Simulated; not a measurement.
# Pnnm (COD entry) AlH3, size series (432 atoms) under strain, part 2 of 2

Aim: relax Pnnm (COD entry) AlH3, size series (432 atoms), then change its volume to read the bulk modulus from the stress.

Kohn-Sham DFT, PBE, PAW (set soft_2), plane waves.

The cell: 108 Al and 324 H. Only the Γ point is sampled.

So far. Step 2 (Single point at the start): The r.m.s. force at the start is 0.36 eV/Å. Step 3 (Cell and atoms relaxed): The relaxation converged after 6 steps, with a largest force component of 0.0028 eV/Å.

### 4. Single point at the relaxed geometry

The electronic structure is read at the final geometry, in a run of its own.

File input.yaml:

```yaml
crystal:
  lattice:
    - [16.35387, 0.0, 0.0]
    - [0.0, 14.86034, 0.0]
    - [0.0, 0.0, 17.41878]
  atoms:
    - { symbol: Al, position: [1.0, 0.0, 0.16667] }
    - { symbol: Al, position: [0.16667, 0.25, 1.0] }
    - { symbol: Al, position: [0.26294, 0.04265, 1.0] }
    - { symbol: Al, position: [0.0704, 0.45735, 1.0] }
    - { symbol: Al, position: [0.23706, 0.29265, 0.16667] }
    - { symbol: Al, position: [0.09627, 0.20735, 0.16667] }
    [... 420 atom lines left out ...]
    - { symbol: H, position: [0.80054, 0.81898, 0.83333] }
    - { symbol: H, position: [0.86612, 0.68102, 0.83333] }
    - { symbol: H, position: [0.89161, 0.65017, 0.66667] }
    - { symbol: H, position: [0.77505, 0.84983, 0.66667] }
    - { symbol: H, position: [0.94172, 0.90017, 0.83333] }
    - { symbol: H, position: [0.72495, 0.59983, 0.83333] }
kpoints:
  mp_grid: { grid: [1, 1, 1] }
hamiltonian:
  xc: pbe
scf:
  occupations: { method: fixed }
output:
  forces: true
  stress: true
  populations: true
  dos:
    method: { smearing: { sigma: 0.1 } }
    de: 0.1
    projected: { site_lists: { Al: [Al], H: [H] } }
  eigenvalues: true
  write_density: true
  write_potential: true
  volumetric_format: npy
  elf: true
```

The run is started by

```sh
$ dft run input.yaml --threads 4 --pin off --max-ram 8192MiB --backend cpu --events-out ev --progress --plain --runs-dir out
```

Numbers of over 12 decimals in the logs are rounded to 6 here.

The program printed:

```text
[...]
Crystal: 432 atoms, lattice volume = 4233.183 Å³
Basis set: ecut = 420 eV, 82701 PW (Γ), exchange–correlation on 240×200×240 points (8 copies of the dense FFT grid, shifted against one another)
Bands: 756, of which v1, the nominal top of the filled ones, is band 324 counted from 1 (323 counted from 0)
Symmetry: 144 space group operations
[...]
k-points: 1
[...]
SCF iter   1: F=—  HF=-63192.575486 eV  |F-HF|=—  |Δ(HF+E_count)|=         —  Δρ=3.03e-3  dr2=5.47e-1  ethr=1.77e-3  ⟨swp⟩=5.0  Hψ=2689  notcnv=0  defer=427
[...]
SCF iter   7: F=-63192.437745 eV  HF=-63192.437745 eV  |F-HF|=8.06e-8  |Δ(HF+E_count)|=   3.06e-7  Δρ=1.67e-6  dr2=8.38e-8  ethr=1.54e-11  ⟨swp⟩=25.0  Hψ=9951  notcnv=0
SCF 1 converged in 7 iterations: F = -63192.437745 eV  dr2 = 8.38e-8
[...]
SCF converged after 7 iterations
Free energy (F): -63192.437745 eV
[...]
Internal energy: -63192.437745 eV  (E = F + TS)
E sigma→0 (E₀):  -63192.437745 eV
Fermi energy:    0.324915 eV
[...]
--- Forces (eV/Å), atoms counted from 1 ---
  atom   1  Al     0.00000000    -0.00000000    -0.00000000
  atom   2  Al     0.00000000    -0.00000000    -0.00000000
  atom   3  Al    -0.00321349     0.00257997    -0.00000000
  atom   4  Al     0.00321349    -0.00257997    -0.00000000
  atom   5  Al     0.00321349     0.00257997     0.00000000
  atom   6  Al    -0.00321349    -0.00257997    -0.00000000
  atom   7  H      0.00000000    -0.00000000    -0.00000000
  atom   8  H      0.00000000    -0.00000000    -0.00000000
  atom   9  H      0.00017291     0.00009480    -0.00010030
  atom  10  H     -0.00017291    -0.00009480    -0.00010030
  atom  11  H     -0.00017291     0.00009480     0.00010030
  atom  12  H      0.00017291    -0.00009480     0.00010030
  atom  13  H     -0.00017291    -0.00009480     0.00010030
  atom  14  H      0.00017291     0.00009480     0.00010030
[...]
atom 431  H     -0.00042333    -0.00197159     0.00000000
  atom 432  H      0.00042333     0.00197159    -0.00000000
  max |Σ_I F_I| component: 4.50e-17 eV/Å
--- Stress (GPa, compression-positive) ---
       -0.005328       0.000000      -0.000000
       -0.000000      -0.006974      -0.000000
       -0.000000      -0.000000      -0.002129
  P = ⅓ Tr σ = -0.0048 GPa (-0.048 kbar)
--- Band table (eV) ---
[...]
--- Löwdin populations: 432 sites ---
  site symbol       q [e]
     0     Al      2.2374
     1     Al      2.2374
     2     Al      2.2825
[...]
431      H      1.2495
  spilling = 0.011868 (of n_electrons = 648.000000)
```

It took 63 s on 4 threads of Intel Xeon 6975P-C (Granite Rapids), shared host; peak memory 6.3 GiB.

The run gave:

| Quantity | Value |
| --- | --- |
| free energy | -63192.4377 eV |
| free energy per atom | -146.2788 eV/atom |
| SCF cycles | 7 |
| pressure | -0.00481 GPa |
| r.m.s. force component | 0.00112 eV/Å |
| longest force | 0.00412 eV/Å |
| Fermi energy | 0.3249 eV |
| gap (highest filled to lowest empty level) | 3.325 eV |
| spilling of the projection | 0.01187 |

Löwdin charges by element (they lack the spilled electrons, 0.018 e an atom on average):

```
element  coordination  atoms  mean charge (e)  spread   least    most
     Al           all    108            0.733  0.0213   0.718   0.763
      H           all    324           -0.220  0.0276  -0.264  -0.181
```

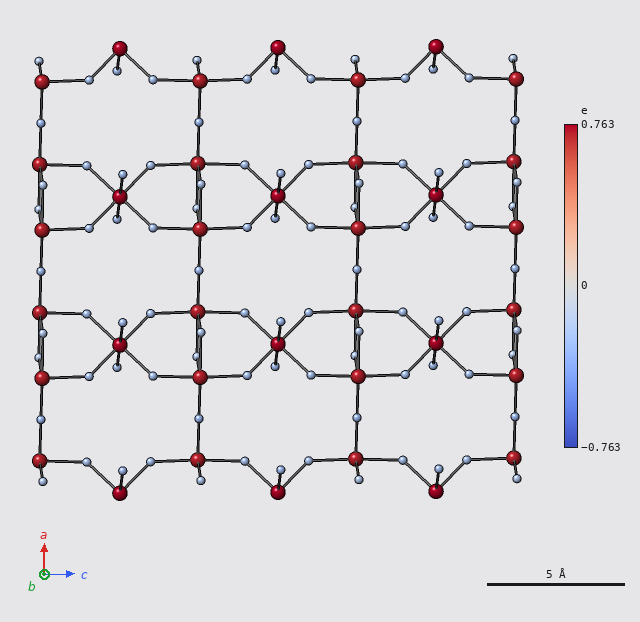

Atoms coloured by Löwdin charge. Drawn is a slice 4 Å thick, seen along the normal of the ac plane.

States in the cell by windows of 1 eV, zero at the Fermi level; the larger projections on atomic orbitals stand beside the total:

```csv
from (eV),to (eV),total,H s,Al p,Al s
-10,-9,0.0,0.0,0.0,0.0
-9,-8,13.6,7.2,1.3,4.8
-8,-7,57.3,27.7,10.0,18.8
-7,-6,31.1,15.1,7.3,8.3
-6,-5,61.2,30.4,15.7,14.5
-5,-4,39.7,21.0,9.1,9.3
-4,-3,120.0,62.9,50.3,5.3
-3,-2,105.4,63.7,38.0,2.8
-2,-1,122.7,85.6,31.0,4.8
-1,0,95.3,80.2,11.9,1.7
0,1,1.7,1.6,0.1,0.0
1,3,0.0,0.0,0.0,0.0
3,4,34.4,3.5,10.7,19.1
4,5,77.6,7.2,31.2,32.7
```

With fixed occupations the program's Fermi level is the highest filled level; weight inside the gap is the broadening of levels at its edges.

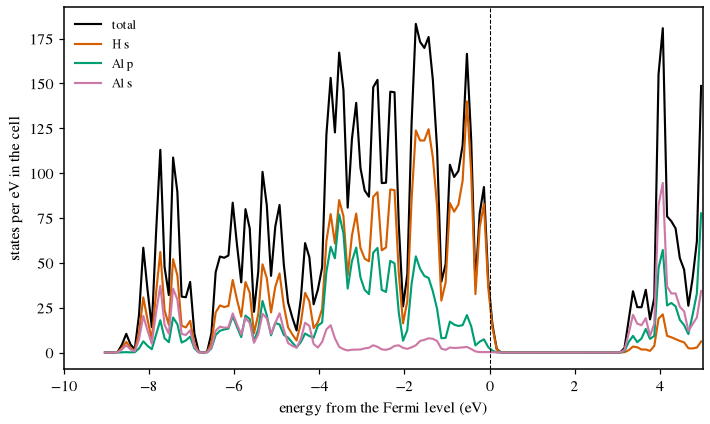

Total and projected density of states, with the broadening of the input.

The levels nearest the highest filled one (over half full), pooled over k-points and spins:

```csv
level less the highest filled one (eV),occupation
-0.146,2
-0.146,2
-0.146,2
-0.146,2
0,2
0,2
3.33,0
3.33,0
3.42,0
3.42,0
3.59,0
3.63,0
```

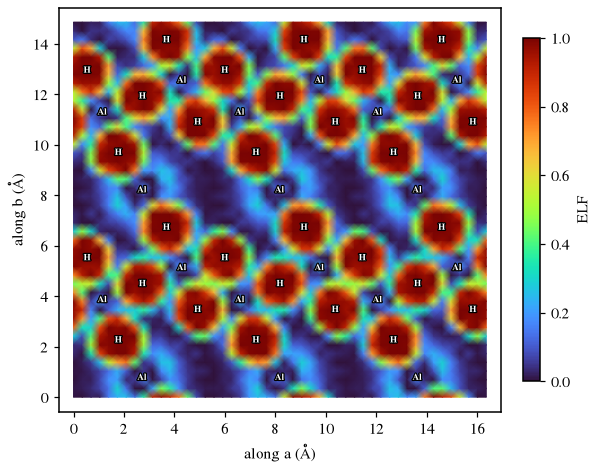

ELF in the ab plane at fractional z = 0.000, with atoms of Al and H within 0.2 Å of it. It is the smooth field of the valence electrons, not physical close to the nuclei. The map starts off the cell's origin, so that atoms lie inside it.

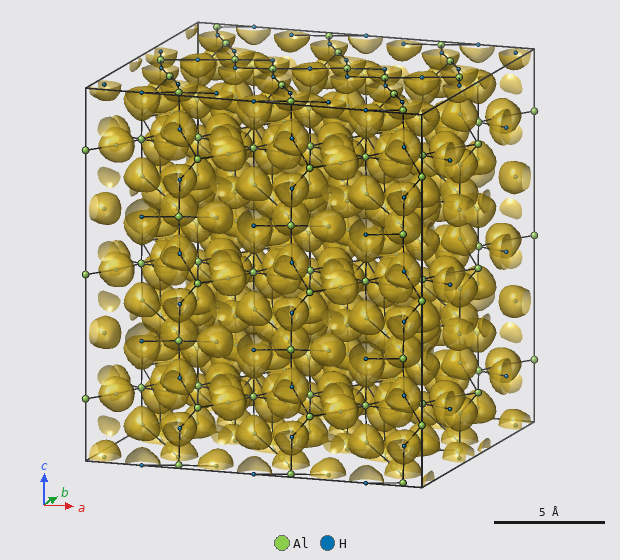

Surface of ELF = 0.85. Bonds to atoms that aren't drawn are left out.

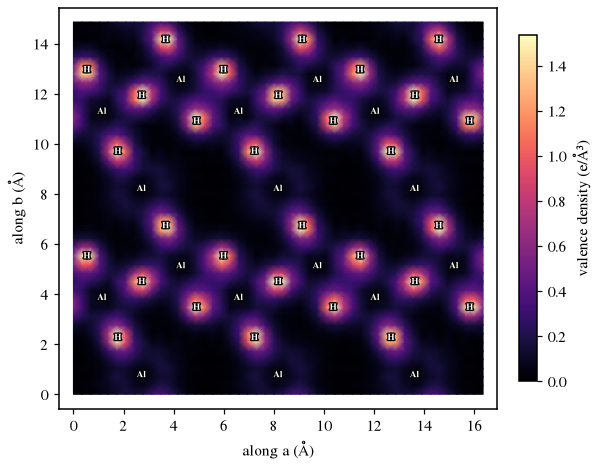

Valence density in the ab plane at fractional z = 0.000, with atoms of Al and H within 0.2 Å of it. It is the smooth field of the valence electrons, not physical close to the nuclei. The map starts off the cell's origin, so that atoms lie inside it.

Filled and empty levels are parted by 3.33 eV at Γ alone; the mesh holds the band edges only if they fold onto it, so the gap at this level can be narrower or closed, while semilocal functionals tend to narrow gaps against experiment. Mean Löwdin charges: Al +0.73, H -0.22 e (they miss 1.2 % of the electrons, so they add up to more than the cell's charge). The largest share in the top eV of filled states is H s (86 % of the projected weight), and in the lowest eV of empty states Al s (55 % of the projected weight).

### 5. Volume -3 %

The relaxed cell is scaled evenly and the atoms are relaxed again; the stress at the end gives one point of P(V).

File input.yaml:

```yaml
crystal:
  lattice:
    - [16.18867, 0.0, 0.0]
    - [0.0, 14.71023, 0.0]
    - [0.0, 0.0, 17.24282]
  atoms:
    - { symbol: Al, position: [0.0, 0.0, 0.16667] }
    - { symbol: Al, position: [0.16667, 0.25, 0.0] }
    - { symbol: Al, position: [0.26294, 0.04265, 0.0] }
    - { symbol: Al, position: [0.0704, 0.45735, 0.0] }
    - { symbol: Al, position: [0.23706, 0.29265, 0.16667] }
    - { symbol: Al, position: [0.09627, 0.20735, 0.16667] }
    [... 420 atom lines left out ...]
    - { symbol: H, position: [0.80054, 0.81898, 0.83333] }
    - { symbol: H, position: [0.86612, 0.68102, 0.83333] }
    - { symbol: H, position: [0.89161, 0.65017, 0.66667] }
    - { symbol: H, position: [0.77505, 0.84983, 0.66667] }
    - { symbol: H, position: [0.94172, 0.90017, 0.83333] }
    - { symbol: H, position: [0.72495, 0.59983, 0.83333] }
kpoints:
  mp_grid: { grid: [1, 1, 1] }
hamiltonian:
  xc: pbe
scf:
  occupations: { method: fixed }
output:
  forces: true
  eigenvalues: true
  stress: true
relax:
  f_tol: 0.05
  max_steps: 70
```

The program printed:

```text
[...]
Warning: output.stress: scf.convergence.dr2_threshold = 1e-7 eV (the SCF's general default) is looser than the 1.08e-8 eV advised for a printed stress (1e-10 eV for each atom of the cell: 432, of which 108 are counted). What an SCF threshold leaves in a stress goes as its square root, and in the free energy as the threshold itself, and one threshold admits the most on a small cell: [...]
[...]
Crystal: 432 atoms, lattice volume = 4106.189 Å³
Basis set: ecut = 420 eV, 80219 PW (Γ), exchange–correlation on 240×200×240 points (8 copies of the dense FFT grid, shifted against one another)
Bands: 756, of which v1, the nominal top of the filled ones, is band 324 counted from 1 (323 counted from 0)
Symmetry: 144 space group operations
[...]
k-points: 1
[...]
SCF iter   1: F=—  HF=-63191.810037 eV  |F-HF|=—  |Δ(HF+E_count)|=         —  Δρ=3.11e-3  dr2=5.57e-1  ethr=1.77e-3  ⟨swp⟩=5.0  Hψ=2689  notcnv=0  defer=427
[...]
SCF iter   5: F=—  HF=-63191.677236 eV  |F-HF|=—  |Δ(HF+E_count)|=   1.41e-4  Δρ=1.01e-5  dr2=6.43e-6  ethr=2.03e-8  ⟨swp⟩=2.0  Hψ=631  notcnv=0  defer=426
SCF iter   6: F=-63191.677248 eV  HF=-63191.677248 eV  |F-HF|=1.51e-7  |Δ(HF+E_count)|=   1.20e-5  Δρ=1.84e-6  dr2=1.85e-7  ethr=9.92e-10  ⟨swp⟩=20.0  Hψ=7737  notcnv=0
SCF 1 converged in 6 iterations: F = -63191.677248 eV  dr2 = 1.85e-7
[...]
relax step   1: F+E_penalty+E_count = -63191.67724815 eV  Δ(F+E_penalty+E_count) = +0.000e0 eV  max|allowed force component| = 1.097e-1 eV/Å  Δτ_max = 0.0000 Å  (6 SCF iters, dr2 threshold 6.25e-5 eV, accepted)
[...]
SCF iter   1: F=—  HF=-63191.967406 eV  |F-HF|=—  |Δ(HF+E_count)|=         —  Δρ=2.39e-3  dr2=2.01e-1  ethr=3.01e-5  ⟨swp⟩=2.0  Hψ=2101  notcnv=0  defer=430
[...]
SCF iter   6: F=—  HF=-63191.907943 eV  |F-HF|=—  |Δ(HF+E_count)|=   1.11e-7  Δρ=3.09e-6  dr2=3.12e-7  ethr=3.91e-10  ⟨swp⟩=3.0  Hψ=712  notcnv=0
SCF iter   7: F=-63191.907943 eV  HF=-63191.907943 eV  |F-HF|=9.82e-10  |Δ(HF+E_count)|=   1.17e-7  Δρ=4.59e-7  dr2=7.68e-9  ethr=1.54e-11  ⟨swp⟩=4.0  Hψ=1475  notcnv=0
SCF 2 converged in 7 iterations: F = -63191.907943 eV  dr2 = 7.68e-9
[...]
relax step   2: F+E_penalty+E_count = -63191.90794274 eV  Δ(F+E_penalty+E_count) = -2.307e-1 eV  max|allowed force component| = 3.342e-2 eV/Å  Δτ_max = 0.0202 Å  (7 SCF iters, accepted)
SCF converged after 7 iterations
Free energy (F): -63191.907943 eV
[...]
Internal energy: -63191.907943 eV  (E = F + TS)
E sigma→0 (E₀):  -63191.907943 eV
Fermi energy:    0.513460 eV
[...]
Σ components = -63191.907943   (vs F -63191.907943, Δ=0.00e0)
--- Forces (eV/Å), atoms counted from 1 ---
  atom   1  Al     0.00000000    -0.00000000    -0.00000000
  atom   2  Al     0.00000000     0.00000000    -0.00000000
  atom   3  Al    -0.03342257     0.01727535     0.00000000
  atom   4  Al     0.03342257    -0.01727535    -0.00000000
[...]
atom 432  H     -0.00118206    -0.01654975    -0.00000000
  max |Σ_I F_I| component: 6.00e-16 eV/Å
--- Stress (GPa, compression-positive) ---
        1.472981       0.000000       0.000000
        0.000000       1.339791       0.000000
        0.000000      -0.000000       1.379065
  P = ⅓ Tr σ = 1.3973 GPa (13.973 kbar)
--- Band table (eV) ---
[...]
--- Relaxed structure (2 steps of the walk, 2 accepted, 0 SCFs on fresh bases) ---
  F+E_penalty+E_count = -63191.90794274 eV   max|allowed force component| = 3.342e-2 eV/Å
  atoms:
    - { symbol: Al, position: [0, 0, 0.166667] }
    - { symbol: Al, position: [0.166667, 0.25, 0] }
    - { symbol: Al, position: [0.262979, 0.042875, 0] }
    - { symbol: Al, position: [0.070355, 0.457125, 0] }
[...]
- { symbol: H, position: [0.725599, 0.599266, 0.833333] }
```

It took 91 s on 4 threads; peak memory 6.2 GiB.

The program notes that the SCF threshold is loose for the stress.

The relaxation converged after 2 steps, 0.231 eV below its start, with a largest force component of 0.033 eV/Å.

Volume -3 %: the energy stands 0.530 eV above that of the reference, at a pressure of 1.40 GPa.

### 6. Volume +3 %

The relaxed cell is scaled to another volume.

input.yaml, the sections that differ from step 5:

```yaml
crystal:
  lattice:
    - [16.5158, 0.0, 0.0]
    - [0.0, 15.00748, 0.0]
    - [0.0, 0.0, 17.59125]
  atoms:
    [... the 432 atom lines of step 5 ...]
# kpoints, hamiltonian, scf, output, relax: as in step 5
```

The program printed:

```text
[...]
Crystal: 432 atoms, lattice volume = 4360.177 Å³
Basis set: ecut = 420 eV, 85279 PW (Γ), exchange–correlation on 240×216×240 points (8 copies of the dense FFT grid, shifted against one another)
Bands: 756, of which v1, the nominal top of the filled ones, is band 324 counted from 1 (323 counted from 0)
Symmetry: 144 space group operations
[...]
k-points: 1
[...]
SCF iter   1: F=—  HF=-63191.885893 eV  |F-HF|=—  |Δ(HF+E_count)|=         —  Δρ=2.96e-3  dr2=5.43e-1  ethr=1.77e-3  ⟨swp⟩=5.0  Hψ=2688  notcnv=0  defer=427
[...]
SCF iter   5: F=-63191.740265 eV  HF=-63191.740257 eV  |F-HF|=8.33e-6  |Δ(HF+E_count)|=   9.46e-5  Δρ=8.87e-6  dr2=5.28e-6  ethr=1.66e-8  ⟨swp⟩=2.0  Hψ=564  notcnv=0  defer=426
SCF iter   6: F=-63191.740266 eV  HF=-63191.740266 eV  |F-HF|=1.65e-7  |Δ(HF+E_count)|=   9.37e-6  Δρ=1.61e-6  dr2=1.36e-7  ethr=8.14e-10  ⟨swp⟩=19.0  Hψ=7718  notcnv=0
SCF 1 converged in 6 iterations: F = -63191.740266 eV  dr2 = 1.36e-7
[...]
relax step   1: F+E_penalty+E_count = -63191.74026621 eV  Δ(F+E_penalty+E_count) = +0.000e0 eV  max|allowed force component| = 1.020e-1 eV/Å  Δτ_max = 0.0000 Å  (6 SCF iters, dr2 threshold 6.25e-5 eV, accepted)
[...]
SCF iter   1: F=—  HF=-63192.022239 eV  |F-HF|=—  |Δ(HF+E_count)|=         —  Δρ=2.43e-3  dr2=2.26e-1  ethr=3.36e-5  ⟨swp⟩=2.0  Hψ=2101  notcnv=0  defer=430
[...]
SCF iter   5: F=—  HF=-63191.948569 eV  |F-HF|=—  |Δ(HF+E_count)|=   1.17e-2  Δρ=6.22e-6  dr2=1.46e-6  ethr=7.44e-10  ⟨swp⟩=3.0  Hψ=678  notcnv=0  defer=424
SCF iter   6: F=-63191.948569 eV  HF=-63191.948569 eV  |F-HF|=6.34e-9  |Δ(HF+E_count)|=   5.88e-7  Δρ=9.02e-7  dr2=4.89e-8  ethr=1.54e-11  ⟨swp⟩=17.0  Hψ=6687  notcnv=0
SCF 2 converged in 6 iterations: F = -63191.948569 eV  dr2 = 4.89e-8
[...]
relax step   2: F+E_penalty+E_count = -63191.94856931 eV  Δ(F+E_penalty+E_count) = -2.083e-1 eV  max|allowed force component| = 3.114e-2 eV/Å  Δτ_max = 0.0222 Å  (6 SCF iters, accepted)
SCF converged after 6 iterations
Free energy (F): -63191.948569 eV
[...]
Internal energy: -63191.948569 eV  (E = F + TS)
E sigma→0 (E₀):  -63191.948569 eV
Fermi energy:    0.147481 eV
[...]
Σ components = -63191.948569   (vs F -63191.948569, Δ=0.00e0)
--- Forces (eV/Å), atoms counted from 1 ---
  atom   1  Al    -0.00000000    -0.00000000    -0.00000000
  atom   2  Al    -0.00000000     0.00000000     0.00000000
  atom   3  Al     0.03113592    -0.01439850    -0.00000000
  atom   4  Al    -0.03113592     0.01439850     0.00000000
[...]
atom 432  H      0.00659812     0.01567758    -0.00000000
  max |Σ_I F_I| component: 6.73e-16 eV/Å
--- Stress (GPa, compression-positive) ---
       -1.241206       0.000000       0.000000
       -0.000000      -1.110803       0.000000
        0.000000       0.000000      -1.173264
  P = ⅓ Tr σ = -1.1751 GPa (-11.751 kbar)
--- Band table (eV) ---
[...]
--- Relaxed structure (2 steps of the walk, 2 accepted, 0 SCFs on fresh bases) ---
  F+E_penalty+E_count = -63191.94856931 eV   max|allowed force component| = 3.114e-2 eV/Å
  atoms:
    - { symbol: Al, position: [0, 0, 0.166667] }
    - { symbol: Al, position: [0.166667, 0.250000, 0] }
    - { symbol: Al, position: [0.262858, 0.042434, 0] }
    - { symbol: Al, position: [0.070476, 0.457566, 0] }
[...]
- { symbol: H, position: [0.724213, 0.600451, 0.833333] }
```

Run time: 98 s. Hardware: 4 threads; peak memory 6.5 GiB.

The relaxation converged after 2 steps, 0.208 eV below its start, with a largest force component of 0.031 eV/Å.

Volume +3 %: the energy stands 0.489 eV above that of the reference, at a pressure of -1.18 GPa.

### 7. Volume -6 %

The relaxed cell is scaled to another volume.

Input and log are left out; they have the form of those shown for this kind of step.

The job ended after 2 min (4 threads of Intel Xeon 6975P-C (Granite Rapids), shared host; peak memory 5.9 GiB).

The relaxation converged after 3 steps, 1.03 eV below its start, with a largest force component of 0.022 eV/Å.

Volume -6 %: the energy stands 2.17 eV above that of the reference, at a pressure of 2.85 GPa.

### 8. Volume +6 %

The relaxed cell is scaled to another volume.

Input and log are left out; they have the form of those shown for this kind of step.

The job ended after 2.3 min (4 threads of Intel Xeon 6975P-C (Granite Rapids), shared host; peak memory 6.7 GiB; 9 min of CPU time).

The relaxation converged after 3 steps, 0.825 eV below its start, with a largest force component of 0.018 eV/Å.

Volume +6 %: the energy stands 1.86 eV above that of the reference, at a pressure of -2.25 GPa.

### 9. Volume -10 %

The relaxed cell is scaled to another volume.

Input and log are left out; they have the form of those shown for this kind of step.

Elapsed: 1.9 min, on 4 threads of Intel Xeon 6975P-C (Granite Rapids), shared host; peak memory 5.8 GiB; 7.1 min of CPU time.

The relaxation converged after 3 steps, 3.10 eV below its start, with a largest force component of 0.033 eV/Å.

Volume -10 %: the energy stands 6.36 eV above that of the reference, at a pressure of 5.16 GPa.

### 10. Pressure against volume

Atoms are relaxed at each volume, in the scaled cell.

| volume change (%) | volume (Å³/atom) | energy change (meV/atom) | pressure (GPa) | largest move on relaxing (Å) | bonds | gap (eV) |
| --- | --- | --- | --- | --- | --- | --- |
| -10 | 8.819 | 14.72 | 5.16 | 0.08 | 648 | 3.60 |
| -6 | 9.211 | 5.02 | 2.85 | 0.05 | 648 | 3.49 |
| -3 | 9.505 | 1.23 | 1.40 | 0.02 | 648 | 3.42 |
| +0 | 9.799 | 0.00 | 0.00 | - | 648 | 3.33 |
| +3 | 10.093 | 1.13 | -1.18 | 0.02 | 648 | 3.24 |
| +6 | 10.387 | 4.30 | -2.25 | 0.05 | 648 | 3.16 |

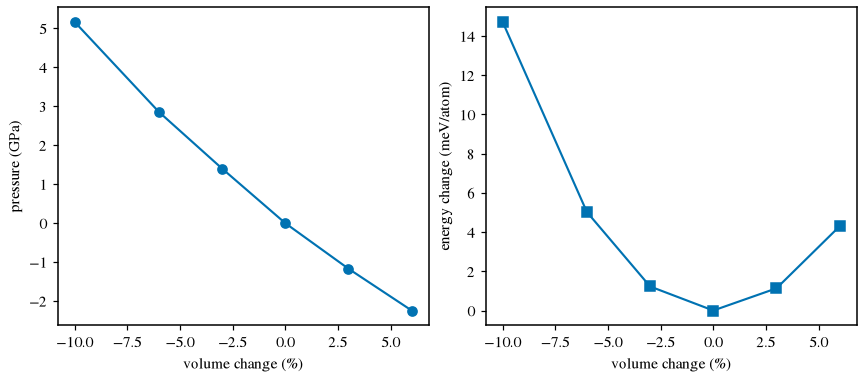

Pressure and energy against volume.

### 11. Findings

The bulk modulus, from the slope of pressure against ln V over the three points nearest the relaxed volume, is 42.9 GPa; a quadratic over all points gives a pressure derivative of about 2.9. The gap goes from 3.60 eV at the smallest volume to 3.16 eV at the largest, -2.7 eV per unit of ln V by a straight line, on the run's k-points.

Caveats: Strains are finite and relaxations stop at the force tolerance of the input, which can leave moduli too stiff; they are those of a static cell at zero temperature. Volumes are changed with the cell's shape held, so in an anisotropic solid the modulus lies over the one under free hydrostatic load. The program notes that the SCF threshold of the relaxations is loose for the stress.

The DFT runs together took 14 min of wall time.

[Logs are printed without paths, hosts, clocks, repeated set-up lines and the standing remarks that a program may print on its own settings, such as how far it seeks lower states.]

[Hosts, paths, dates, database ids (printed as entryN), source tags and the programs' standing remarks are cut or masked in the printed files.]
